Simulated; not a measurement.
# GaIr4: one candidate of a structure search, part 2 of 4

The task: take a trial cell of GaIr4 to zero force and stress.

DFT PBE, scalar-relativistic, plane waves, PAW. The steps go on from the part before.

## Step 3: A loose first relaxation

The input, input.yaml:

```yaml
crystal:
  lattice:
    - [2.89445303, 0.0, 0.0]
    - [-1.44722652, 2.50666986, 0.0]
    - [0.0, 0.0, 9.30705984]
  atoms:
    - { symbol: Ga, position: [0.0, 0.0, 0.0] }
    - { symbol: Ir, position: [0.33333333, 0.66666667, 0.86585528] }
    - { symbol: Ir, position: [0.33333333, 0.66666667, 0.37679535] }
    - { symbol: Ir, position: [0.66666667, 0.33333333, 0.13414472] }
    - { symbol: Ir, position: [0.66666667, 0.33333333, 0.62320465] }
basis:
  ecutwfc: 420
kpoints:
  mp_grid: { grid: [6, 6, 2] }
hamiltonian:
  xc: pbe
scf:
  occupations: { method: gaussian, width: 0.1 }
  lower_state_search: "off"
output:
  forces: true
  stress: true
  eigenvalues: true
relax:
  adjacent_minimum: "off"
  f_tol: 0.04
  max_steps: 70
  cell: { stress_tol: 0.4 }
```

Launch:

```
$ dft run input.yaml --threads 1 --pin off --max-ram 2560MiB --backend cpu --events-out ev --progress --plain --runs-dir out
```

What it wrote:

```text
Warning: RAYON_NUM_THREADS=1 ignored (pool sized by the plan → 1); use --threads N
Engine: dft, x86_64-unknown-linux-gnu
Pseudopotentials: kind: paw
Pseudopotential: Ga, paw, valence charge 13, recommended cutoff 420 eV (normal), Ga.paw
Pseudopotential: Ir, paw, valence charge 17, recommended cutoff 420 eV (normal), Ir.paw
Functional definition: PBE
  parameter kappa = 0.804
  parameter beta = 0.06672455060314922
  exchange = pbe_x(kappa = kappa, mu = beta*pi^2/3)
  correlation = pbe_c(beta = beta)
Crystal: 5 atoms, lattice volume = 67.527 Å³
Basis set: ecut = 420 eV, 1315 PW (Γ), exchange–correlation on 40×40×128 points (8 copies of the dense FFT grid, shifted against one another)
Bands: 49, of which v1, the nominal top of the filled ones, is band 41 counted from 1 (40 counted from 0)
Symmetry: 12 space group operations
Space group: P-3m1 (ITA 164), of the structure as read, at distance tolerance 4.1e-5 Å
k-points: 14 of 72
Non-local potential: Ga, projectors of the file, l = 0: 2, l = 1: 2, l = 2: 3, l = 3: 1
Non-local potential: Ir, projectors of the file, l = 0: 3, l = 1: 2, l = 2: 2, l = 3: 1
PAW form: soft (Blöchl's): semilocal exchange-correlation on the pseudo side does not see the compensation charge
PAW one-centre angular grid: Ga, 590 points (default); XC on 64 Gauss nodes
PAW one-centre angular grid: Ir, 590 points (default); XC on 64 Gauss nodes
Initial density: superposition of atomic densities (neutral atoms: chi_scale 0, normalization atom), corrected by the library's trained network
Initial wavefunctions: pseudopotential atomic-orbital guess
Functional: x = pbe(κ = 0.804, μ = 0.2195149727645171), c = pbe(β = 0.06672455060314922)
SCF iter   1: F=—  HF=-51514.206054 eV  |F-HF|=—  |Δ(HF+E_count)|=         —  Δρ=3.21e-2  dr2=6.13e0  ethr=1.77e-3  ⟨swp⟩=6.3  Hψ=2436  notcnv=0  defer=2
preconditioner: auto → Kerker (q_TF=auto, 2.812 Å⁻¹)  [metal: Δε(μ)=0.033 eV  Ē_g=10.672 eV  σ=0.100 eV  W_gap=0.18  n_scr=26 (ndim 8)  ℏωp=31.6 eV  f_vac=0.000  D(μ)=7.31/eV (n_scr^D=96)]
SCF iter   2: F=—  HF=-51514.090093 eV  |F-HF|=—  |Δ(HF+E_count)|=   1.16e-1  Δρ=1.94e-2  dr2=2.73e0  ethr=1.77e-3  ⟨swp⟩=1.0  Hψ=798  notcnv=0  defer=2
SCF iter   3: F=—  HF=-51513.989227 eV  |F-HF|=—  |Δ(HF+E_count)|=   1.01e-1  Δρ=4.94e-3  dr2=9.60e-2  ethr=1.77e-3  ⟨swp⟩=2.0  Hψ=719  notcnv=0  defer=2
SCF iter   4: F=—  HF=-51513.978828 eV  |F-HF|=—  |Δ(HF+E_count)|=   1.04e-2  Δρ=3.17e-3  dr2=6.75e-3  ethr=1.19e-4  ⟨swp⟩=2.0  Hψ=1190  notcnv=0  defer=21
SCF iter   5: F=—  HF=-51513.975935 eV  |F-HF|=—  |Δ(HF+E_count)|=   2.89e-3  Δρ=9.20e-4  dr2=1.81e-3  ethr=8.33e-6  ⟨swp⟩=2.0  Hψ=1015  notcnv=0  defer=21
SCF iter   6: F=—  HF=-51513.975877 eV  |F-HF|=—  |Δ(HF+E_count)|=   5.76e-5  Δρ=4.71e-4  dr2=3.83e-4  ethr=2.24e-6  ⟨swp⟩=1.0  Hψ=674  notcnv=0  defer=21
SCF iter   7: F=—  HF=-51513.975861 eV  |F-HF|=—  |Δ(HF+E_count)|=   1.66e-5  Δρ=9.94e-5  dr2=9.14e-6  ethr=4.73e-7  ⟨swp⟩=1.0  Hψ=665  notcnv=0  defer=21
SCF iter   8: F=—  HF=-51513.975880 eV  |F-HF|=—  |Δ(HF+E_count)|=   1.93e-5  Δρ=5.31e-5  dr2=5.29e-6  ethr=1.13e-8  ⟨swp⟩=2.3  Hψ=857  notcnv=0  defer=21
SCF iter   9: F=—  HF=-51513.975880 eV  |F-HF|=—  |Δ(HF+E_count)|=   1.90e-7  Δρ=1.78e-5  dr2=5.61e-7  ethr=6.54e-9  ⟨swp⟩=1.0  Hψ=665  notcnv=0  defer=21
SCF iter  10: F=-51513.975880 eV  HF=-51513.975880 eV  |F-HF|=3.27e-8  |Δ(HF+E_count)|=   2.46e-8  Δρ=4.44e-6  dr2=3.89e-8  ethr=1.23e-10  ⟨swp⟩=8.9  Hψ=2479  notcnv=0
SCF 1 converged in 10 iterations: F = -51513.975880 eV  dr2 = 3.89e-8
relax step   1: F+E_penalty+E_count = -51513.97587981 eV  Δ(F+E_penalty+E_count) = +0.000e0 eV  max|allowed force component| = 1.617e1 eV/Å  Δτ_max = 0.0000 Å  P = +78.619 GPa  Ω = 67.527 Å³  (10 SCF iters, dr2 threshold 1.00e-7 eV, accepted)
Crystal: 5 atoms, lattice volume = 72.390 Å³
Basis set: ecut = 420 eV, 1387 PW (Γ), exchange–correlation on 40×40×128 points (8 copies of the dense FFT grid, shifted against one another)
Initial density: handed on by an earlier stage of this run
Initial wavefunctions: those handed on with the density
SCF iter   1: F=—  HF=-51520.249452 eV  |F-HF|=—  |Δ(HF+E_count)|=         —  Δρ=3.25e-2  dr2=4.96e0  ethr=3.10e-3  ⟨swp⟩=6.6  Hψ=2254  notcnv=0
preconditioner: auto → Kerker (q_TF=auto, 2.780 Å⁻¹)  [metal: Δε(μ)=0.026 eV  Ē_g=9.776 eV  σ=0.100 eV  W_gap=0.14  n_scr=26 (ndim 8)  ℏωp=30.6 eV  f_vac=0.000  D(μ)=5.42/eV (n_scr^D=64)]
SCF iter   2: F=—  HF=-51520.093659 eV  |F-HF|=—  |Δ(HF+E_count)|=   1.56e-1  Δρ=1.90e-2  dr2=1.93e0  ethr=3.10e-3  ⟨swp⟩=1.1  Hψ=799  notcnv=0
SCF iter   3: F=—  HF=-51520.054442 eV  |F-HF|=—  |Δ(HF+E_count)|=   3.92e-2  Δρ=1.10e-2  dr2=1.23e-1  ethr=2.39e-3  ⟨swp⟩=2.0  Hψ=1101  notcnv=0
SCF iter   4: F=—  HF=-51519.996943 eV  |F-HF|=—  |Δ(HF+E_count)|=   5.75e-2  Δρ=5.33e-3  dr2=2.94e-2  ethr=1.51e-4  ⟨swp⟩=2.0  Hψ=1161  notcnv=0  defer=18
SCF iter   5: F=—  HF=-51519.992953 eV  |F-HF|=—  |Δ(HF+E_count)|=   3.99e-3  Δρ=3.95e-3  dr2=5.38e-2  ethr=3.63e-5  ⟨swp⟩=2.1  Hψ=1067  notcnv=0  defer=18
SCF iter   6: F=—  HF=-51519.990548 eV  |F-HF|=—  |Δ(HF+E_count)|=   2.41e-3  Δρ=6.07e-4  dr2=8.86e-4  ethr=3.63e-5  ⟨swp⟩=1.0  Hψ=693  notcnv=0  defer=19
SCF iter   7: F=—  HF=-51519.990425 eV  |F-HF|=—  |Δ(HF+E_count)|=   1.22e-4  Δρ=1.18e-4  dr2=8.46e-6  ethr=1.09e-6  ⟨swp⟩=2.0  Hψ=785  notcnv=0  defer=20
SCF iter   8: F=—  HF=-51519.990448 eV  |F-HF|=—  |Δ(HF+E_count)|=   2.26e-5  Δρ=3.64e-5  dr2=3.70e-6  ethr=1.04e-8  ⟨swp⟩=2.0  Hψ=1174  notcnv=0  defer=20
SCF iter   9: F=—  HF=-51519.990448 eV  |F-HF|=—  |Δ(HF+E_count)|=   1.28e-7  Δρ=1.15e-5  dr2=5.19e-7  ethr=4.57e-9  ⟨swp⟩=1.0  Hψ=665  notcnv=0  defer=20
SCF iter  10: F=-51519.990448 eV  HF=-51519.990448 eV  |F-HF|=1.85e-8  |Δ(HF+E_count)|=   1.95e-8  Δρ=2.18e-6  dr2=1.99e-8  ethr=6.17e-10  ⟨swp⟩=8.4  Hψ=2353  notcnv=0
SCF 2 converged in 10 iterations: F = -51519.990448 eV  dr2 = 1.99e-8
relax step   2: F+E_penalty+E_count = -51519.99044777 eV  Δ(F+E_penalty+E_count) = -6.015e0 eV  max|allowed force component| = 7.209e0 eV/Å  Δτ_max = 0.1907 Å  P = +23.415 GPa  Ω = 72.390 Å³  energy of the carried Pulay correction = -3.680e-3 eV  (10 SCF iters, dr2 threshold 5.00e-7 eV, accepted)
Crystal: 5 atoms, lattice volume = 71.835 Å³
Basis set: ecut = 420 eV, 1401 PW (Γ), exchange–correlation on 40×40×128 points (8 copies of the dense FFT grid, shifted against one another)
iter 1 solved again at ethr=1.84e-4 eV; its pass at ethr=3.10e-3 eV (dr2=1.49e-1 eV) is discarded
SCF iter   1: F=—  HF=-51523.216762 eV  |F-HF|=—  |Δ(HF+E_count)|=         —  Δρ=2.05e-2  dr2=1.50e-1  ethr=1.84e-4  ⟨swp⟩=1.4  Hψ=3366  notcnv=0
preconditioner: auto → Kerker (q_TF=auto, 2.783 Å⁻¹)  [metal: Δε(μ)=0.033 eV  Ē_g=9.800 eV  σ=0.100 eV  W_gap=0.18  n_scr=26 (ndim 8)  ℏωp=30.7 eV  f_vac=0.000  D(μ)=7.28/eV (n_scr^D=78)]
SCF iter   2: F=—  HF=-51523.194357 eV  |F-HF|=—  |Δ(HF+E_count)|=   2.24e-2  Δρ=1.16e-2  dr2=5.90e-2  ethr=1.84e-4  ⟨swp⟩=1.0  Hψ=686  notcnv=0
SCF iter   3: F=—  HF=-51523.182320 eV  |F-HF|=—  |Δ(HF+E_count)|=   1.20e-2  Δρ=2.01e-3  dr2=7.26e-3  ethr=7.29e-5  ⟨swp⟩=2.1  Hψ=1148  notcnv=0
SCF iter   4: F=—  HF=-51523.181214 eV  |F-HF|=—  |Δ(HF+E_count)|=   1.11e-3  Δρ=8.95e-4  dr2=1.43e-3  ethr=8.96e-6  ⟨swp⟩=2.0  Hψ=926  notcnv=0
SCF iter   5: F=—  HF=-51523.180585 eV  |F-HF|=—  |Δ(HF+E_count)|=   6.29e-4  Δρ=3.64e-4  dr2=3.41e-4  ethr=1.76e-6  ⟨swp⟩=2.0  Hψ=903  notcnv=0
SCF iter   6: F=—  HF=-51523.180536 eV  |F-HF|=—  |Δ(HF+E_count)|=   4.95e-5  Δρ=9.44e-5  dr2=2.30e-5  ethr=4.21e-7  ⟨swp⟩=2.0  Hψ=979  notcnv=0
SCF iter   7: F=—  HF=-51523.180533 eV  |F-HF|=—  |Δ(HF+E_count)|=   3.18e-6  Δρ=1.49e-5  dr2=9.37e-7  ethr=2.84e-8  ⟨swp⟩=2.0  Hψ=1128  notcnv=0
SCF iter   8: F=-51523.180533 eV  HF=-51523.180533 eV  |F-HF|=7.36e-8  |Δ(HF+E_count)|=   3.88e-8  Δρ=4.49e-6  dr2=8.20e-8  ethr=6.17e-10  ⟨swp⟩=6.2  Hψ=2678  notcnv=0
SCF 3 converged in 8 iterations: F = -51523.180533 eV  dr2 = 8.20e-8
relax step   3: F+E_penalty+E_count = -51523.18053250 eV  Δ(F+E_penalty+E_count) = -3.190e0 eV  max|allowed force component| = 3.133e0 eV/Å  Δτ_max = 0.1931 Å  P = +9.516 GPa  Ω = 71.835 Å³  energy of the carried Pulay correction = -3.273e-3 eV  (8 SCF iters, dr2 threshold 5.00e-7 eV, accepted)
[... 13 lines left out ...]
relax step   4: F+E_penalty+E_count = -51524.17730415 eV  Δ(F+E_penalty+E_count) = -9.968e-1 eV  max|allowed force component| = 6.934e-1 eV/Å  Δτ_max = 0.1277 Å  P = +6.845 GPa  Ω = 71.249 Å³  energy of the carried Pulay correction = -2.840e-3 eV  (8 SCF iters, dr2 threshold 5.00e-7 eV, accepted)
[... 13 lines left out ...]
relax step   5: F+E_penalty+E_count = -51524.24855362 eV  Δ(F+E_penalty+E_count) = -7.125e-2 eV  max|allowed force component| = 6.212e-2 eV/Å  Δτ_max = 0.0496 Å  P = -4.130 GPa  Ω = 73.855 Å³  energy of the carried Pulay correction = -4.739e-3 eV  (8 SCF iters, dr2 threshold 5.00e-7 eV, accepted)
[... 11 lines left out ...]
relax step   6: F+E_penalty+E_count = -51524.26449219 eV  Δ(F+E_penalty+E_count) = -1.594e-2 eV  max|allowed force component| = 1.648e-2 eV/Å  Δτ_max = 0.0092 Å  P = -0.082 GPa  Ω = 72.780 Å³  energy of the carried Pulay correction = -3.964e-3 eV  (7 SCF iters, dr2 threshold 5.00e-7 eV, accepted)
[... 11 lines left out ...]
relax step   7: F+E_penalty+E_count = -51524.28679105 eV  Δ(F+E_penalty+E_count) = -2.230e-2 eV  max|allowed force component| = 1.512e-2 eV/Å  Δτ_max = 0.0000 Å  P = +0.532 GPa  Ω = 72.780 Å³  stress off target by 2.07e0 GPa  SCF on the basis re-selected at this cell (its energy is not comparable with the rows above)  (6 SCF iters)
[... 12 lines left out ...]
relax step   8: F+E_penalty+E_count = -51524.28922788 eV  Δ(F+E_penalty+E_count) = -2.437e-3 eV  max|allowed force component| = 4.637e-3 eV/Å  Δτ_max = 0.0011 Å  P = +0.078 GPa  Ω = 72.863 Å³  energy of the carried Pulay correction = -5.165e-5 eV  (6 SCF iters, dr2 threshold 5.00e-7 eV, accepted)
iter 1 solved again at ethr=3.64e-8 eV; its pass at ethr=3.10e-3 eV (dr2=2.95e-5 eV) is discarded
SCF iter   1: F=—  HF=-51524.289236 eV  |F-HF|=—  |Δ(HF+E_count)|=         —  Δρ=1.34e-4  dr2=3.55e-7  ethr=3.64e-8  ⟨swp⟩=3.1  Hψ=4079  notcnv=0
preconditioner: auto → Kerker (q_TF=auto, 2.777 Å⁻¹)  [metal: Δε(μ)=0.043 eV  Ē_g=9.615 eV  σ=0.100 eV  W_gap=0.23  n_scr=26 (ndim 8)  ℏωp=30.5 eV  f_vac=0.000  D(μ)=7.68/eV (n_scr^D=80)]
SCF iter   2: F=—  HF=-51524.289248 eV  |F-HF|=—  |Δ(HF+E_count)|=   1.22e-5  Δρ=6.83e-5  dr2=1.01e-7  ethr=4.39e-10  ⟨swp⟩=1.9  Hψ=894  notcnv=0
SCF iter   3: F=—  HF=-51524.289255 eV  |F-HF|=—  |Δ(HF+E_count)|=   6.96e-6  Δρ=3.27e-6  dr2=1.02e-8  ethr=1.25e-10  ⟨swp⟩=2.0  Hψ=756  notcnv=0
SCF iter   4: F=—  HF=-51524.289255 eV  |F-HF|=—  |Δ(HF+E_count)|=  9.90e-10  Δρ=1.89e-6  dr2=3.28e-9  ethr=1.26e-11  ⟨swp⟩=2.0  Hψ=809  notcnv=0
iter 5 did not close the SCF: its close was put off for the readings that it lacked (scf_convergence_deferred on its scf_iter line)
SCF iter   5: F=-51524.289255 eV  HF=-51524.289255 eV  |F-HF|=4.44e-10  |Δ(HF+E_count)|=   2.43e-9  Δρ=5.33e-7  dr2=6.32e-10  ethr=4.04e-12  ⟨swp⟩=1.9  Hψ=767  notcnv=0
SCF iter   6: F=-51524.289255 eV  HF=-51524.289255 eV  |F-HF|=2.91e-11  |Δ(HF+E_count)|=  1.09e-10  Δρ=9.26e-8  dr2=4.75e-11  ethr=1.00e-12  ⟨swp⟩=2.3  Hψ=1836  notcnv=0
SCF 9 converged in 6 iterations: F = -51524.289255 eV  dr2 = 4.75e-11
relax step   9: F+E_penalty+E_count = -51524.28925474 eV  Δ(F+E_penalty+E_count) = -2.686e-5 eV  max|allowed force component| = 4.631e-3 eV/Å  Δτ_max = 0.0000 Å  P = +0.076 GPa  Ω = 72.863 Å³  stress off target by 1.00e-1 GPa  SCF on the basis re-selected at this cell (its energy is not comparable with the rows above)  (6 SCF iters)
basis re-selected at this cell: Δ(F+E_penalty+E_count) = -2.686e-5 eV, ΔP = -0.002 GPa vs the last step (what re-selecting the basis moved, of the pressure what is left beyond the Pulay correction that the steps carried, after the strain that the cell walked since its last selection, with what the two solves' SCF thresholds leave and, on support functions, any second-order correction that the steps lacked; it is no measure of the basis error at this ecutwfc). This SCF's stress stands 1.00e-1 GPa from its target on what of the cell is left free (relax.cell.stress_tol is 4.00e-1 GPa) and its largest allowed force component is 4.63e-3 eV/Å (relax.f_tol is 4.00e-2 eV/Å): within both
SCF converged after 6 iterations
Free energy (F): -51524.289255 eV
Harris-Foulkes:  -51524.289255 eV  (|F-HF|=2.91e-11)
Internal energy: -51524.250848 eV  (E = F + TS)
E sigma→0 (E₀):  -51524.270051 eV
Entropy (-TS):   -0.038407 eV (-7.681 meV/atom)
Fermi energy:    22.454133 eV
--- Per-component energies (eV) ---
  E_band       = -408.168134
  E_kinetic    = 2608.087500
  E_local      = -6148.087860  (includes V_loc(G=0)·N_el)
  E_nonlocal   = 716.079079
  E_hartree    = 2507.000815
  E_xc         = -1140.808585
  E_vxc        = -1258.236796  (∫ρ·V_xc dr)
  E_paw        = -38883.275613  (= ΣΔE_a)
  E_vpaw       = -1340.011774  (= ΣTr[D̂ρ^β])
  E_aug_tail   = 0.000109  (compensation charges beyond the density's cutoff)
  E_ewald      = -11183.246294
  E_smearing   = -0.038407  (= −TS)
  E_closure    = -0.000000  (closes the sum)
  Σ components = -51524.289255   (vs F -51524.289255, Δ=0.00e0)
--- Forces (eV/Å), atoms counted from 1 ---
  atom   1  Ga    -0.00000000    -0.00000000     0.00000000
  atom   2  Ir     0.00000000     0.00000000    -0.00463063
  atom   3  Ir    -0.00000000     0.00000000     0.00060280
  atom   4  Ir    -0.00000000    -0.00000000     0.00463063
  atom   5  Ir    -0.00000000    -0.00000000    -0.00060280
  max |Σ_I F_I| component: 4.16e-17 eV/Å
--- Stress (GPa, compression-positive) ---
        0.063451       0.000000       0.000000
        0.000000       0.063451       0.000000
        0.000000       0.000000       0.100381
  P = ⅓ Tr σ = 0.0758 GPa (0.758 kbar)
--- Band table (eV; the first three rows and the last of 14) ---
  k-point 0: bands = ["-70.3407", "-70.3062", "-69.7758", "-69.7758", "-27.5349", "-27.1781", "-26.9521", "-26.9521", "-26.8870", "-26.8870", "-26.6638", "-26.6309", "-26.4518", "-26.4518", "-26.4514", "-26.4514", "7.3310", "7.3605", "7.3605", "7.6126", "7.6126", "10.7425", "12.8410", "13.3332", "14.9206", "15.7405", "18.6585", "18.7806", "18.7806", "18.8990", "18.8990", "18.9855", "19.3903", "19.3903", "19.5806", "19.5806", "19.6911", "20.5153", "20.6369", "20.6369", "21.6406", "21.6406", "22.3896", "22.3896", "22.6736", "22.6736", "29.1556", "31.4266", "35.4037"]
  k-point 1: bands = ["-70.3407", "-70.3062", "-69.7758", "-69.7758", "-27.5348", "-27.1783", "-26.9521", "-26.9521", "-26.8870", "-26.8870", "-26.6621", "-26.6325", "-26.4517", "-26.4517", "-26.4515", "-26.4515", "7.3310", "7.3605", "7.3605", "7.6126", "7.6126", "10.8308", "12.2281", "14.4814", "14.5547", "15.5387", "18.5395", "18.7830", "18.7830", "18.8895", "18.8895", "18.9782", "19.0379", "19.4403", "19.4403", "19.5350", "19.5350", "20.6401", "20.6401", "21.5292", "21.6527", "21.6527", "22.3425", "22.3425", "22.7092", "22.7092", "27.8876", "33.8738", "34.8695"]
  k-point 2: bands = ["-70.3316", "-70.3012", "-69.7689", "-69.7689", "-27.4981", "-27.2066", "-27.0324", "-27.0018", "-26.9848", "-26.9086", "-26.6452", "-26.6331", "-26.5592", "-26.5547", "-26.4781", "-26.4776", "7.3093", "7.4154", "7.4409", "7.5407", "7.5994", "11.5041", "13.6423", "14.2482", "15.7308", "16.4749", "17.9822", "18.1054", "18.2539", "18.5165", "18.7641", "19.3102", "19.3640", "19.4102", "19.4334", "19.8489", "20.0147", "20.1586", "20.5873", "20.6537", "21.5106", "21.6026", "22.3062", "22.9083", "23.5738", "24.3646", "29.9776", "30.8268", "31.4187"]
  k-point 13: bands = ["-70.2918", "-70.2918", "-69.7445", "-69.7445", "-27.3659", "-27.3659", "-27.2870", "-27.1616", "-27.1380", "-27.1380", "-26.7532", "-26.7515", "-26.7349", "-26.7349", "-26.6143", "-26.6143", "7.4201", "7.4201", "7.4624", "7.4624", "7.5833", "16.3711", "16.6798", "16.7210", "16.7210", "17.2318", "17.2318", "17.6967", "17.7141", "18.2546", "18.3342", "18.3342", "18.7982", "18.7982", "20.4349", "20.8147", "20.9716", "20.9716", "21.6890", "22.6780", "22.6780", "24.0299", "24.0299", "24.6193", "26.8347", "26.8347", "27.7002", "29.3704", "29.3704"]
--- Relaxed structure (7 steps of the walk, 7 accepted, 2 SCFs on fresh bases) ---
  F+E_penalty+E_count = -51524.28925474 eV   max|allowed force component| = 4.631e-3 eV/Å   (the final SCF, on the basis selected at the relaxed cell)
  cell:  # Å, volume = 72.8631 Å³
    - [2.8024434362520347, 2.7949865766446603e-9, 3.741745177137047e-33]
    - [-1.4012217205465467, 2.4269872070657255, 7.534325404602128e-33]
    - [1.2031511918313549e-32, 3.492072971412957e-32, 10.712804185161648]
  atoms:
    - { symbol: Ga, position: [-2.643749987308877e-34, -1.4726174294143673e-34, 5.405249527580926e-19] }
    - { symbol: Ir, position: [0.3333333333333333, 0.6666666666666666, 0.8064455008872894] }
    - { symbol: Ir, position: [0.3333333333333333, 0.6666666666666666, 0.3987999679221698] }
    - { symbol: Ir, position: [0.6666666666666666, 0.3333333333333333, 0.1935544991127107] }
    - { symbol: Ir, position: [0.6666666666666666, 0.3333333333333333, 0.6012000320778303] }
```

It took 53 s on 1 thread of Intel Xeon at 2.50GHz (Skylake/Cascade Lake), shared host; peak memory 0.4 GiB.

The steps of the relaxation:

```csv
step,E - E(step 1) (eV/cell),largest force component (eV/Å),pressure (GPa),volume (Å³)
1,0.0000,16.1733,78.62,67.53
2,-6.0146,7.2092,23.42,72.39
3,-9.2047,3.1335,9.52,71.84
4,-10.2014,0.6934,6.85,71.25
5,-10.2727,0.0621,-4.13,73.85
6,-10.2886,0.0165,-0.08,72.78
7,-10.3109,0.0151,0.53,72.78
8,-10.3133,0.0046,0.08,72.86
9,-10.3134,0.0046,0.08,72.86
```

Step 1 is the start. Steps 7, 9 each repeat the geometry before them on a plane-wave basis chosen anew, so the energy can jump there without any move.

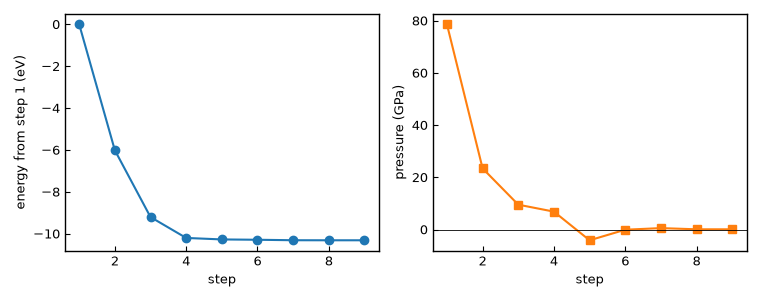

Energy and pressure along the relaxation.

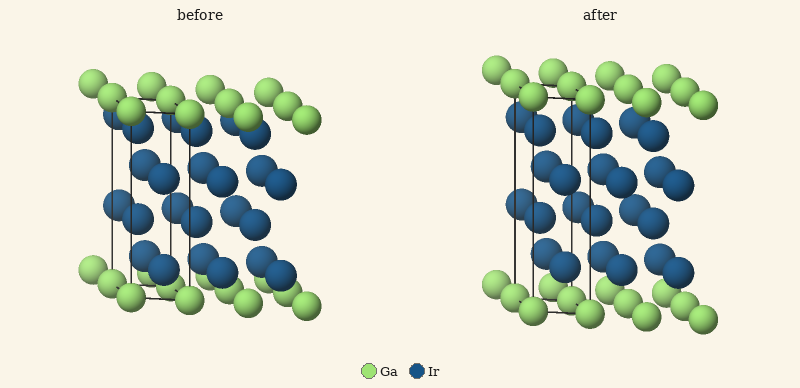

The structure before (left) and after (right) the relaxation, drawn at the same scale.

|  | before | after | change |
| --- | --- | --- | --- |
| a (Å) | 2.894 | 2.802 | -3.2 % |
| b (Å) | 2.894 | 2.802 | -3.2 % |
| c (Å) | 9.307 | 10.713 | +15.1 % |
| volume (Å³/atom) | 13.51 | 14.57 | +7.9 % |
| shortest distance (Å) | 2.086 | 2.630 | +26.1 % |
| space group (0.01 Å) | P-3m1 | P-3m1 | same |

Forces and stress were held to the start's 12 operations: a distortion of lower symmetry was not tested.

(Part 2 of 4 ends here.)
